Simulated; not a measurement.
## Sensitivity of the G0W0 gap of BiOCl (P4/nmm)

Aim: change settings of a G0W0 run on BiOCl (P4/nmm) and see what moves.

Program: an electronic-structure code. Level of theory: G0W0 on LDA, plane waves, PAW. Results are calculated unless marked as measured.

### Step 1. The starting structure

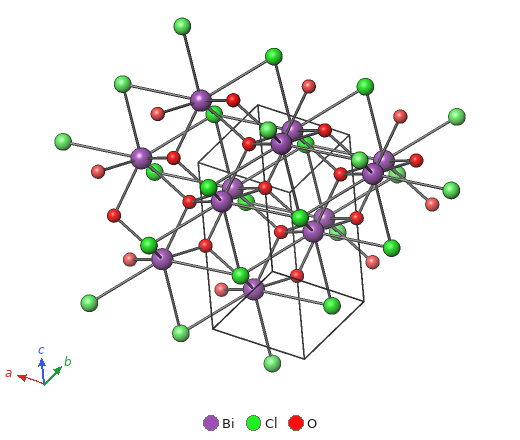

The cell as given, from a free direction (bismuth purple, chlorine green, oxygen red). 2×2×1 cells are drawn. Some periodic images of atoms are drawn too.

As a file:

```cif
data_structure
_symmetry_space_group_name_H-M 'P 1'
_symmetry_Int_Tables_number 1
_cell_length_a 3.8855
_cell_length_b 3.8855
_cell_length_c 7.3489
_cell_angle_alpha 90.000
_cell_angle_beta 90.000
_cell_angle_gamma 90.000
_cell_volume 110.95
loop_
_atom_site_label
_atom_site_type_symbol
_atom_site_fract_x
_atom_site_fract_y
_atom_site_fract_z
_atom_site_occupancy
Bi1 Bi 0.50000 0.00000 0.32904 1
Bi2 Bi 0.00000 0.50000 0.67096 1
Cl3 Cl 0.00000 0.50000 0.14720 1
Cl4 Cl 0.50000 0.00000 0.85280 1
O5 O 0.00000 0.00000 0.50000 1
O6 O 0.50000 0.50000 0.50000 1
```

The cell and positions come from the Crystallography Open Database and are kept as given unless a step says otherwise. Spin-orbit coupling is left out unless a step names it. The default PAW set here is soft_2. Its files were made with PBE.

### Step 2. The base run: 4×4×2 mesh, 408 empty bands, screening to 138 eV

G0W0 replaces the xc potential by the self-energy, built once from these orbitals. Only a window of levels is corrected, while the sums run over the empty bands that the input names.

Contents of input.yaml:

```yaml
crystal:
  lattice:
    - [3.88551, 0.0, 0.0]
    - [0.0, 3.88551, 0.0]
    - [0.0, 0.0, 7.3489]
  atoms:
    - { symbol: Bi, position: [0.5, 0.0, 0.32904] }
    - { symbol: Bi, position: [0.0, 0.5, 0.67096] }
    - { symbol: Cl, position: [0.0, 0.5, 0.1472] }
    - { symbol: Cl, position: [0.5, 0.0, 0.8528] }
    - { symbol: O, position: [0.0, 0.0, 0.5] }
    - { symbol: O, position: [0.5, 0.5, 0.5] }
kpoints:
  mp_grid: { grid: [4, 4, 2] }
hamiltonian:
  xc: lda
scf:
  occupations: { method: fixed }
gw:
  n_empty_bands: 408
  ecut_chi: 138
  qp_bands: [v2, c2]
  qp_kpoints: band_edges
  screening: { model: contour_deformation }
```

On the command line:

```sh
> dft run input.yaml --threads 3 --pin off --max-ram 64512MiB --backend cuda --events-out ev --progress --plain --runs-dir out --devices 1 --max-vram 24GiB  # rebuilt from the run's record
```

Numbers of over 12 decimals in the logs are rounded to 6 here.

The program printed:

```text
GPUs: using 1 of 1 available (devices: 1).
Engine: dft, x86_64-unknown-linux-gnu
Pseudopotentials: kind: paw
Pseudopotential: Bi, paw, valence charge 15, recommended cutoff 420 eV (normal), Bi.paw
Pseudopotential: Cl, paw, valence charge 7, recommended cutoff 420 eV (normal), Cl.paw
Pseudopotential: O, paw, valence charge 6, recommended cutoff 420 eV (normal), O.paw
Functional definition: SPW92
  exchange = slater_x
  correlation = pw_c
device memory: the entry about to start is reckoned to put 1.4 GiB on a device that reports 70.5 GiB free (of which the cap on the GPU budget leaves the run 24.0 GiB)
GPU FFT provider: cuFFT
GPU libraries: cuBLAS 13.8.2, cuFFT 12.4.0, cuSOLVER 12.3.4
Crystal: 6 atoms, lattice volume = 110.948 Å³
Basis set: ecut = 420 eV, 2177 PW (Γ)
Bands: 34, of which v1, the nominal top of the filled ones, is band 28 counted from 1 (27 counted from 0)
Symmetry: 16 space group operations
Space group: P4/nmm (ITA 129), of the structure as read, at distance tolerance 4.8e-5 Å
k-points: 12 of 32
Non-local potential: Bi, projectors of the file, l = 0: 2, l = 1: 2, l = 2: 2, l = 3: 2
Non-local potential: Cl, projectors of the file, l = 0: 2, l = 1: 2, l = 2: 2
Non-local potential: O, projectors of the file, l = 0: 2, l = 1: 2, l = 2: 1
PAW form: soft (Blöchl's): semilocal exchange-correlation on the pseudo side does not see the compensation charge
PAW frozen core: Bi, regenerated for the run's functional, and the local potential with it (the file was generated under x = pbe(κ = 0.804, μ = 0.219515), c = pbe(β = 0.066725))
PAW frozen core: Cl, regenerated for the run's functional, and the local potential with it (the file was generated under x = pbe(κ = 0.804, μ = 0.219515), c = pbe(β = 0.066725))
PAW frozen core: O, regenerated for the run's functional, and the local potential with it (the file was generated under x = pbe(κ = 0.804, μ = 0.219515), c = pbe(β = 0.066725))
PAW one-centre angular grid: Bi, 590 points (default); XC on 64 Gauss nodes
PAW one-centre angular grid: Cl, 110 points (default); XC on 64 Gauss nodes
PAW one-centre angular grid: O, 110 points (default); XC on 64 Gauss nodes
Initial density: superposition of atomic densities (neutral atoms: chi_scale 0, normalization atom), corrected by the library's trained network
Initial wavefunctions: pseudopotential atomic-orbital guess
GPU buffer pool allocated for 36450 grid points (all kernels)
GPU transforms: local potential and band sums: pruned to the plane-wave sphere, on 25×25×50
Functional: x = slater, c = lda
SCF iter   1: F=—  HF=-27373.204448 eV  |F-HF|=—  |Δ(HF+E_count)|=         —  Δρ=1.24e-2  dr2=1.69e-1  ethr=1.77e-3  ⟨swp⟩=5.0  Hψ=1546  notcnv=0  defer=46
[...]
NSCF: frozen V_eff on 12 k-points
[...]
device memory: the entry about to start is reckoned to put 4.7 GiB on a device that reports 70.5 GiB free (of which the cap on the GPU budget leaves the run 24.0 GiB)
NSCF: frozen V_eff on 12 k-points
G₀W₀ screening: q 1/12
[... further progress lines ...]
SCF converged after 7 iterations
Free energy (F): -27373.159735 eV
Harris-Foulkes:  -27373.159735 eV  (|F-HF|=4.50e-9)
Internal energy: -27373.159735 eV  (E = F + TS)
E sigma→0 (E₀):  -27373.159735 eV
Fermi energy:    7.520125 eV
--- Per-component energies (eV) ---
  E_band       = -210.405073
  E_kinetic    = 1273.331199
  E_local      = -4735.484706  (includes V_loc(G=0)·N_el)
  E_nonlocal   = 1296.615411
  E_hartree    = 1662.565846
  E_xc         = -660.007034
  E_vxc        = -721.134509  (∫ρ·V_xc dr)
  E_paw        = -22249.856456  (= ΣΔE_a)
  E_vpaw       = -648.873067  (= ΣTr[D̂ρ^β])
  E_aug_tail   = 0.004217  (compensation charges beyond the density's cutoff)
  E_ewald      = -3960.893269
  E_core_change = 0.565057  (= ΣΔE_core)
  E_smearing   = -0.000000  (= −TS)
  E_closure    = -0.000000  (closes the sum)
  Σ components = -27373.159735   (vs F -27373.159735, Δ=0.00e0)
--- Band table (eV; the first three rows and the last of 12) ---
  k-point 0: bands = [... 24 lower, 6.5547, 6.5547, 6.6140, 6.8038, 10.5917, 11.2706, 12.8213, 12.8213, ... 2 higher]
  k-point 1: bands = [... 24 lower, 6.8425, 6.8425, 7.1952, 7.2400, 10.0904, 10.4306, 12.8319, 12.8319, ... 2 higher]
  k-point 2: bands = [... 24 lower, 6.5821, 7.0880, 7.1954, 7.3186, 11.8077, 12.1687, 12.3415, 12.5179, ... 2 higher]
  k-point 11: bands = [... 24 lower, 6.2078, 6.2078, 6.9270, 6.9270, 12.0294, 12.0294, 13.5504, 13.5504, ... 2 higher]
--- G₀W₀: contour deformation, 6 samples at zero and on the imaginary axis and 1 off it, 32 q-points, 408 empty bands' worth ---
  eigenvalues of the whole cell's RPA ε∞ on this k-mesh (on a slab, of 1 + 4πα/V) = 5.2987, 6.6363, 6.6363; static W/v taken at q = 0 is 0.162421
  gw.qp_kpoints: band_edges: 12 of 12 stored k-points solved, in 2 passes; an edge of the gap read off the rows below is read off those points alone
    ik  band        ε_KS         Σx   Σc(E_QP)       V_xc       Z   E_QP_lin       E_QP  E_QP is
     0    27      6.6140   -21.2356     3.3407   -17.3162  0.7418     6.0294     6.0354  root
     0    28      6.8038   -21.6441     2.8046   -18.3828  0.7519     6.3439     6.3471  root
     0    29     10.5917   -10.9627    -3.8204   -15.4571  0.8068    11.2703    11.2658  root
     0    30     11.2706   -10.9516    -3.7987   -15.4379  0.7996    11.9631    11.9582  root
     1    27      7.1952   -23.7000     3.4958   -19.8728  0.7417     6.8621     6.8637  root
     1    28      7.2400   -21.1029     2.7839   -17.5574  0.7513     6.4686     6.4785  root
     1    29     10.0904    -9.9321    -3.6614   -14.2155  0.8118    10.7159    10.7124  root
     1    30     10.4306    -9.5404    -3.9742   -14.2123  0.8146    11.1331    11.1284  root
[...]
11    27      6.9270   -26.1275     4.5411   -21.4107  0.7256     6.7508     6.7513  root
    11    28      6.9270   -26.1275     4.5411   -21.4107  0.7256     6.7508     6.7513  root
    11    29     12.0294   -12.2410    -3.8502   -16.8096  0.7914    12.7535    12.7478  root
    11    30     12.0294   -12.2410    -3.8502   -16.8096  0.7914    12.7535    12.7478  root
```

Elapsed: 12 s, on 1 × NVIDIA H100 80GB HBM3 (shared by 3 runs) with 3 threads of AMD EPYC 7R13 (Zen 3), shared host; peak memory 1.6 GiB; 22 s of CPU time.

The column dr2 measures how far the density is from self-consistency, as an energy; F and HF (Harris–Foulkes) agree once it is small.

Numbers from this step:

| Property | Result |
| --- | --- |
| bands summed | 436 |
| RPA ε∞ on this mesh (eigenvalues) | 5.299, 6.636, 6.636 |
| plane waves in the screening matrix | 403 |
| q-points in the mesh | 32 |
| G0W0 gap on the mesh | 3.656 eV |
| k of the valence top | 0, 0.25, -0.5 |
| k of the conduction bottom | 0, 0, -0.5 |
| starting gap on the mesh | 2.570 eV |
| Z at the valence top | 0.7523 |
| Z at the conduction bottom | 0.8118 |
| least direct G0W0 gap on the computed points | 3.849 eV |

The gap on the mesh goes from 2.57 eV to 3.66 eV, a correction of +1.09 eV, though a band edge has moved to another state.

### Step 3. Variant: coarser q mesh

Edit input.yaml of step 2 so:

```diff
@@ -19,4 +19,4 @@
 gw:
-  n_empty_bands: 408
-  ecut_chi: 138
+  n_empty_bands: 251
+  ecut_chi: 100
   qp_bands: [v2, c2]
@@ -24 +24,2 @@
   screening: { model: contour_deformation }
+  q_mesh: [2, 2, 1]
```

The program printed:

```text
GPUs: using 1 of 1 available (devices: 1).
[...]
GPU FFT provider: cuFFT
GPU libraries: cuBLAS 13.8.2, cuFFT 12.4.0, cuSOLVER 12.3.4
Crystal: 6 atoms, lattice volume = 110.948 Å³
Basis set: ecut = 420 eV, 2177 PW (Γ)
Bands: 34, of which v1, the nominal top of the filled ones, is band 28 counted from 1 (27 counted from 0)
[... 1 set-up line as in the run before ...]
[...]
k-points: 12 of 32
[...]
GPU buffer pool allocated for 36450 grid points (all kernels)
[...]
SCF iter   1: F=—  HF=-27373.204448 eV  |F-HF|=—  |Δ(HF+E_count)|=         —  Δρ=1.24e-2  dr2=1.69e-1  ethr=1.77e-3  ⟨swp⟩=5.0  Hψ=1546  notcnv=0  defer=46
[...]
SCF iter   7: F=-27373.159735 eV  HF=-27373.159735 eV  |F-HF|=4.50e-9  |Δ(HF+E_count)|=   2.37e-7  Δρ=4.28e-6  dr2=2.75e-8  ethr=1.79e-10  ⟨swp⟩=9.2  Hψ=1770  notcnv=0
SCF 1 converged in 7 iterations: F = -27373.159735 eV  dr2 = 2.75e-8
[...]
NSCF: frozen V_eff on 12 k-points
[...]
G₀W₀ screening: q 1/3
[... further progress lines ...]
SCF converged after 7 iterations
Free energy (F): -27373.159735 eV
[...]
Internal energy: -27373.159735 eV  (E = F + TS)
E sigma→0 (E₀):  -27373.159735 eV
Fermi energy:    7.520125 eV
[...]
--- Band table (eV; the first three rows and the last of 12) ---
  k-point 0: bands = [... 24 lower, 6.5547, 6.5547, 6.6140, 6.8038, 10.5917, 11.2706, 12.8213, 12.8213, ... 2 higher]
  k-point 1: bands = [... 24 lower, 6.8425, 6.8425, 7.1952, 7.2400, 10.0904, 10.4306, 12.8319, 12.8319, ... 2 higher]
  k-point 2: bands = [... 24 lower, 6.5821, 7.0880, 7.1954, 7.3186, 11.8077, 12.1687, 12.3415, 12.5179, ... 2 higher]
  k-point 11: bands = [... 24 lower, 6.2078, 6.2078, 6.9270, 6.9270, 12.0294, 12.0294, 13.5504, 13.5504, ... 2 higher]
[...]
bands read: the sum over 279 bands ends inside a degenerate multiplet in 6 slots, whose members it reads at an even weight; the widest, k=4: bands 279 to 280 (counted from 1) at 1/2 each
[...]
0    27      6.6140   -21.3658     3.6207   -17.3162  0.7416     6.1818     6.1851  root
     0    28      6.8038   -21.8767     3.2199   -18.3828  0.7494     6.5286     6.5298  root
     0    29     10.5917   -10.5382    -4.1253   -15.4571  0.7962    11.3932    11.3854  root
     0    30     11.2706   -10.6073    -4.0072   -15.4379  0.7906    12.1025    12.0939  root
     1    27      7.1952   -24.0165     3.9762   -19.8728  0.7375     7.0272     7.0277  root
     1    28      7.2400   -21.5577     3.3740   -17.5574  0.7465     6.6067     6.6138  root
     1    29     10.0904    -9.4159    -4.0733   -14.2155  0.7987    10.8233    10.8167  root
     1    30     10.4306    -9.0988    -4.2871   -14.2123  0.8008    11.2659    11.2570  root
[...]
11    27      6.9270   -26.3222     4.8855   -21.4107  0.7231     6.9011     6.9011  root
    11    28      6.9270   -26.3222     4.8855   -21.4107  0.7231     6.9011     6.9011  root
    11    29     12.0294   -12.0011    -3.9674   -16.8096  0.7863    12.8795    12.8705  root
    11    30     12.0294   -12.0011    -3.9674   -16.8096  0.7863    12.8795    12.8705  root
```

The job ended after 11 s (1 × NVIDIA H100 80GB HBM3 (shared by 3 runs) with 3 threads; peak memory 1.2 GiB).

Against the base:

```
              setting  base    variant
          empty bands   408        251
screening cutoff (eV)   138        100
               q mesh     -  [2, 2, 1]
```

```
                                    quantity  variant   base
                    starting gap on the mesh    2.570  2.570
                        G0W0 gap on the mesh    3.564  3.656
least direct G0W0 gap on the computed points    3.789  3.849
                        Z at the valence top    0.748  0.752
                  Z at the conduction bottom    0.799  0.812
```

### Step 4. Summary of results

```yaml
base: 3.66 eV, 12 s
coarser_q_mesh: 3.56 eV, 11 s
```

What this shows: Coarser q mesh: the gap moves by −0.09 eV; such settings are too crude to quote. The variant differs from the base in empty bands, screening cutoff and q mesh together, so the change can't be laid to one of them. All runs here use a coarse mesh and modest cutoffs; they test settings and are not final values. The 4×4×2 mesh is coarse for this cell (its supercell is 15 Å along the shortest edge). The RPA ε∞ on it, from the LDA start, is 5.30 and 6.64; such meshes misread the long-range screening, most where the gap is narrow. Where an edge is built on 6p states of lead, bismuth or thallium, scalar-relativistic gaps usually stand too wide, by a few tenths to over one eV. The many-body steps are scalar-relativistic: spin-orbit coupling is not in them.

[Paths, hosts, dates, memory and timing lines, banners, echoed tables and standing remarks are left out of the program output.]

[Logs are printed without paths, hosts, clocks, repeated set-up lines and the standing remarks that a program may print on its own settings, such as how far it seeks lower states.]

[Runs of the session that timed out or met a known fault of the program may be left out.]

[Cells called generated may have been cut or substituted from an entry of the Crystallography Open Database or the Materials Project.]

[Hosts, paths, dates, database ids (printed as entryN), source tags and the programs' standing remarks are cut or masked in the printed files.]
